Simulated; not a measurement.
**GeH₂+ (doublet): correlated methods under varied settings at a displaced geometry (v1)**

What do other methods and options give for GeH₂+ (doublet) at this geometry, and how long do they take?

Method: the settings change from run to run; program: unnamed code, Gaussian basis.

16 further runs of the same task are left out: 6 that didn't finish, 10 set aside as unsound or not needed.

### 1 The geometry

The geometry is a PBE0/def2-TZVP stationary point (not a proven minimum) with its atoms shifted at random (size 0.040 Å). No spin-orbit coupling is included. The filled d shell of Ge may be among the frozen orbitals whatever the setting's name suggests; the logs give the count.

3 atoms, charge 1, spin multiplicity 2.

Atoms are counted from 1 here; the program's logs count them from 0.

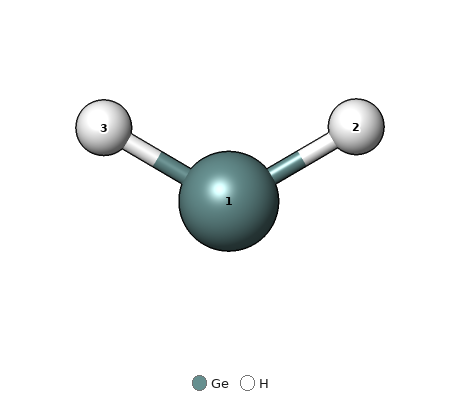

The structure; germanium teal, hydrogen white; atoms are numbered from 1 in the order of the file.

As a file:

```csv
atom,x (Å),y (Å),z (Å)
Ge1,-0.00063,-0.02102,0.00088
H2,-0.00146,0.72795,-1.36014
H3,0.04651,0.78726,1.29697
```

### 2 BCCD on UHF/6-31G

Contents of in.yaml:

```yaml
crystal:
  periodic: [false, false, false]
  atoms:
    - {symbol: Ge, position_ang: [-0.000625, -0.021025, 0.000876]}
    - {symbol: H, position_ang: [-0.001458, 0.727953, -1.360139]}
    - {symbol: H, position_ang: [0.046506, 0.787263, 1.296972]}
basis:
  gaussian: {orbitals: 6-31G}
total_charge: 1
magnetization: {spin_polarized: true, initial_magnetization: 1}
correlation: {method: bccd, electrons: outside_noble_gas}
output: {forces: true}
```

The run is started by

```
dft run in.yaml --threads 1 --pin off --events-out ev --progress --plain --max-ram 2393MiB
```

Standard output (excerpt; [...] marks lines left out):

```text
Functional definition: HF
  name "HF"
  cite "Fock, Z. Phys. 61, 126 (1930) doi:10.1007/BF01340294"
  parent pbe
[...]
314 factors; integrals over basis functions are off by at most 5.9e-4 eV
[...]
mean field -56486.37104634 eV, -2075.8358481157 hartree, gradient 5.5e-6 eV, S^2 0.752944; 1 other end points of the search recorded, 0 dependent functions left out
determinant -56486.37104634 eV, -2075.8358481157 hartree, with singles and doubles -56487.72015802 eV, -2075.8854270553 hartree
determinant -56484.25973098 eV, -2075.7582587072 hartree, with singles and doubles -56485.84001643 eV, -2075.8163331265 hartree
14 core orbitals not correlated: weight in the atoms' cores, before any rotation towards them, 0.998 or more for the frozen orbitals, at most 0.001 for the correlated occupied ones
reference -56486.37104634 eV, -2075.8358481157 hartree; 3, 2 occupied and 16, 17 virtual orbitals, 314 factors
second order -0.94007751 eV of doubles, -0.00000000 eV of singles
cycle   1  -1.35371381 eV  change   -7.4e-2 eV  update   1.1e-2
[...]
cycle   9  -1.35984898 eV  change   -1.3e-7 eV  update   9.8e-7
[...]
Total energy: -56487.73089533 eV, -2075.8858216441 hartree
Atom 0 at    -0.000625    -0.021025     0.000876 Å, force    -0.017392    -0.367564    -0.356791 eV/Å
Atom 1 at    -0.001458     0.727953    -1.360139 Å, force    -0.002437     0.065079    -0.254371 eV/Å
Atom 2 at     0.046506     0.787263     1.296972 Å, force     0.019829     0.302485     0.611163 eV/Å
Dipole moment:     0.001326     0.042734     0.001391 e Å
```

It took 0.96 s on 1 thread of Arm Neoverse V1, shared host.

From the report: ⟨S²⟩ of the determinant 0.753 (pure doublet: 0.75); correlation -1.3598 eV; largest double amplitude 0.06.

### 3 BCCD on ROHF/aug-cc-pVDZ

Contents of in.yaml:

```yaml
crystal:
  periodic: [false, false, false]
  atoms:
    - {symbol: Ge, position_ang: [-0.000625, -0.021025, 0.000876]}
    - {symbol: H, position_ang: [-0.001458, 0.727953, -1.360139]}
    - {symbol: H, position_ang: [0.046506, 0.787263, 1.296972]}
basis:
  gaussian: {orbitals: aug-cc-pVDZ}
total_charge: 1
magnetization: {spin_polarized: false, initial_magnetization: 1}
correlation: {method: bccd, electrons: valence}
scf: {lower_state_search: full}
output: {forces: true}
```

Launched as before.

Standard output (excerpt; [...] marks lines left out):

```text
Functional definition: HF
  name "HF"
  cite "Fock, Z. Phys. 61, 126 (1930) doi:10.1007/BF01340294"
  parent pbe
[...]
576 factors; integrals over basis functions are off by at most 6.8e-4 eV
[...]
mean field -56494.96664334 eV, -2076.1517304790 hartree, gradient 6.5e-7 eV, S^2 0.750000; 4 other end points of the search recorded, 0 dependent functions left out
determinant -56494.96664334 eV, -2076.1517304790 hartree, with singles and doubles -56497.76598610 eV, -2076.2546044281 hartree
determinant -56492.63418489 eV, -2076.0660142120 hartree, with singles and doubles -56495.78428234 eV, -2076.1817781578 hartree
9 core orbitals not correlated: weight in the atoms' cores, before any rotation towards them, 1.000 or more for the frozen orbitals, at most 0.000 for the correlated occupied ones
reference -56494.96664334 eV, -2076.1517304790 hartree; 8, 7 occupied and 37, 38 virtual orbitals, 576 factors
second order -2.19851779 eV of doubles, -0.03361049 eV of singles
cycle   1  -2.78840517 eV  change   -7.9e-2 eV  update   1.4e-2
[...]
cycle  11  -2.79341006 eV  change   -1.4e-7 eV  update   9.4e-7
[...]
Total energy: -56497.76005340 eV, -2076.2543864054 hartree
Atom 0 at    -0.000625    -0.021025     0.000876 Å, force    -0.007202    -0.025570    -0.369758 eV/Å
Atom 1 at    -0.001458     0.727953    -1.360139 Å, force    -0.002243    -0.099014     0.044487 eV/Å
Atom 2 at     0.046506     0.787263     1.296972 Å, force     0.009445     0.124584     0.325271 eV/Å
Dipole moment:     0.001519     0.050312    -0.000770 e Å
```

Wall time 7.5 s (1 thread of Arm Neoverse V1, shared host); peak memory 0.25 GiB.

From the report: correlation -2.7934 eV; largest double amplitude 0.05.

### 4 CCSDT(Q)/B on ROHF/6-31G*

Contents of in.yaml:

```yaml
crystal:
  periodic: [false, false, false]
  atoms:
    - {symbol: Ge, position_ang: [-0.000625, -0.021025, 0.000876]}
    - {symbol: H, position_ang: [-0.001458, 0.727953, -1.360139]}
    - {symbol: H, position_ang: [0.046506, 0.787263, 1.296972]}
basis:
  gaussian: {orbitals: "6-31G*"}
total_charge: 1
magnetization: {spin_polarized: false, initial_magnetization: 1}
correlation: {method: ccsdt_q_b, electrons: outside_noble_gas}
accuracy: high
```

The command is unchanged.

Standard output (excerpt; [...] marks lines left out):

```text
Functional definition: HF
  name "HF"
  cite "Fock, Z. Phys. 61, 126 (1930) doi:10.1007/BF01340294"
  parent pbe
[...]
643 factors; integrals over basis functions are off by at most 2.8e-9 eV
[...]
mean field -56487.90014855 eV, -2075.8920415853 hartree, gradient 1.4e-8 eV, S^2 0.750000; 1 other end points of the search recorded, 0 dependent functions left out
determinant -56487.90014855 eV, -2075.8920415853 hartree, with singles and doubles -56489.73160192 eV, -2075.9593462554 hartree
determinant -56485.55638833 eV, -2075.8059099860 hartree, with singles and doubles -56487.80306106 eV, -2075.8884736859 hartree
14 core orbitals not correlated: weight in the atoms' cores, before any rotation towards them, 1.000 or more for the frozen orbitals, at most 0.000 for the correlated occupied ones
reference -56487.90014855 eV, -2075.8920415853 hartree; 3, 2 occupied and 22, 23 virtual orbitals, 643 factors
second order -1.31031814 eV of doubles, -0.02645457 eV of singles
cycle   1  -1.66202034 eV  change   -3.2e-1 eV  update   5.2e-2
[...]
cycle  22  -1.88140788 eV  change  -3.8e-10 eV  update  1.8e-10
perturbative correction -0.00039530 eV, -0.0000145271 hartree
Total energy: -56489.78195173 eV, -2075.9611965765 hartree
```

Run time: 3.5 s. Hardware: 1 thread of Arm Neoverse V1, shared host.

From the report: correlation -1.8818 eV; T1 0.022; largest double amplitude 0.06.

### 5 CCSD(T) on ROHF/aug-cc-pVDZ

Changes to in.yaml since step 4:

```diff
@@ -7,6 +7,7 @@
 basis:
-  gaussian: {orbitals: "6-31G*"}
+  gaussian: {orbitals: aug-cc-pVDZ}
 total_charge: 1
 magnetization: {spin_polarized: false, initial_magnetization: 1}
-correlation: {method: ccsdt_q_b, electrons: outside_noble_gas}
+correlation: {method: ccsd_t, electrons: valence}
 accuracy: high
+output: {forces: true}
```

Same command.

Standard output (excerpt; [...] marks lines left out):

```text
Functional definition: HF
  name "HF"
  cite "Fock, Z. Phys. 61, 126 (1930) doi:10.1007/BF01340294"
  parent pbe
[...]
1013 factors; integrals over basis functions are off by at most 4.4e-9 eV
[...]
mean field -56494.96669764 eV, -2076.1517324744 hartree, gradient 1.7e-8 eV, S^2 0.750000; 1 other end points of the search recorded, 0 dependent functions left out
determinant -56494.96669764 eV, -2076.1517324744 hartree, with singles and doubles -56497.76604335 eV, -2076.2546065319 hartree
determinant -56492.63423719 eV, -2076.0660161340 hartree, with singles and doubles -56495.78433835 eV, -2076.1817802162 hartree
9 core orbitals not correlated: weight in the atoms' cores, before any rotation towards them, 1.000 or more for the frozen orbitals, at most 0.000 for the correlated occupied ones
reference -56494.96669764 eV, -2076.1517324744 hartree; 8, 7 occupied and 37, 38 virtual orbitals, 1013 factors
second order -2.19852624 eV of doubles, -0.03361057 eV of singles
cycle   1  -2.78812443 eV  change   -7.8e-2 eV  update   1.3e-2
[...]
cycle  20  -2.79616175 eV  change   4.2e-10 eV  update  3.5e-10
perturbative correction -0.06795649 eV, -0.0024973551 hartree
[...]
Total energy: -56497.83081588 eV, -2076.2569868784 hartree
Atom 0 at    -0.000625    -0.021025     0.000876 Å, force    -0.007976    -0.052097    -0.367821 eV/Å
Atom 1 at    -0.001458     0.727953    -1.360139 Å, force    -0.002233    -0.085984     0.022169 eV/Å
Atom 2 at     0.046506     0.787263     1.296972 Å, force     0.010210     0.138080     0.345652 eV/Å
Dipole moment:     0.001556     0.051558    -0.000836 e Å
```

Wall time 18 s (1 thread of Arm Neoverse V1, shared host); peak memory 0.31 GiB.

From the report: correlation -2.8641 eV; T1 0.013; largest double amplitude 0.05.

### 6 CCSD(T) on UHF/def2-mTZVP

Contents of in.yaml:

```yaml
crystal:
  periodic: [false, false, false]
  atoms:
    - {symbol: Ge, position_ang: [-0.000625, -0.021025, 0.000876]}
    - {symbol: H, position_ang: [-0.001458, 0.727953, -1.360139]}
    - {symbol: H, position_ang: [0.046506, 0.787263, 1.296972]}
basis:
  gaussian: {orbitals: def2-mTZVP}
total_charge: 1
magnetization: {spin_polarized: true, initial_magnetization: 1}
correlation: {method: ccsd_t, electrons: all}
accuracy: high
scf: {omitted_lower_state_checks: [cluster_reference]}
output: {forces: true}
```

The command is unchanged.

Standard output (excerpt; [...] marks lines left out):

```text
Functional definition: HF
  name "HF"
  cite "Fock, Z. Phys. 61, 126 (1930) doi:10.1007/BF01340294"
  parent pbe
[...]
687 factors; integrals over basis functions are off by at most 4.8e-9 eV
[...]
mean field -56495.67924185 eV, -2076.1779179912 hartree, gradient 3.9e-8 eV, S^2 0.756245; 0 other end points of the search recorded, 0 dependent functions left out
reference -56495.67924185 eV, -2076.1779179912 hartree; 17, 16 occupied and 25, 26 virtual orbitals, 687 factors
second order -8.40911447 eV of doubles, -0.00000000 eV of singles
cycle   1  -7.75660766 eV  change    6.5e-1 eV  update   7.6e-2
[...]
cycle  21  -8.22172582 eV  change    2.5e-9 eV  update   1.7e-9
perturbative correction -0.19766713 eV, -0.0072641331 hartree
[...]
Total energy: -56504.09863480 eV, -2076.4873249753 hartree
Atom 0 at    -0.000625    -0.021025     0.000876 Å, force    -0.011956    -0.182162    -0.368899 eV/Å
Atom 1 at    -0.001458     0.727953    -1.360139 Å, force    -0.002350    -0.025389    -0.090776 eV/Å
Atom 2 at     0.046506     0.787263     1.296972 Å, force     0.014306     0.207551     0.459675 eV/Å
Dipole moment:     0.002069     0.068677    -0.001315 e Å
Checks for a lower state left out: cluster_reference
```

It took 30 s on 1 thread of Arm Neoverse V1, shared host; peak memory 0.29 GiB.

From the report: ⟨S²⟩ of the determinant 0.756 (pure doublet: 0.75); correlation -8.4194 eV; T1 0.009; largest double amplitude 0.05.

### 7 The runs in one table

```
                      level         correlated  functions  energy (eV)    time
          BCCD on UHF/6-31G  outside noble gas         33  -56487.7309  0.96 s
   BCCD on ROHF/aug-cc-pVDZ            valence         54  -56497.7601   7.5 s
  CCSDT(Q)/B on ROHF/6-31G*  outside noble gas         39  -56489.7820   3.5 s
CCSD(T) on ROHF/aug-cc-pVDZ            valence         54  -56497.8308    18 s
  CCSD(T) on UHF/def2-mTZVP                all         42  -56504.0986    30 s
```

### 8 Outcome

| quantity | value |
| --- | --- |
| runs | 5 |
| quickest | BCCD on UHF/6-31G, 0.96 s |
| slowest | CCSD(T) on UHF/def2-mTZVP, 30 s |

In words: Total energies in different bases, with other cores or another treatment of relativity can't be set against each other. CCSD(T) on UHF/def2-mTZVP took 31 times as long as BCCD on UHF/6-31G; the jobs differ in more than the method.
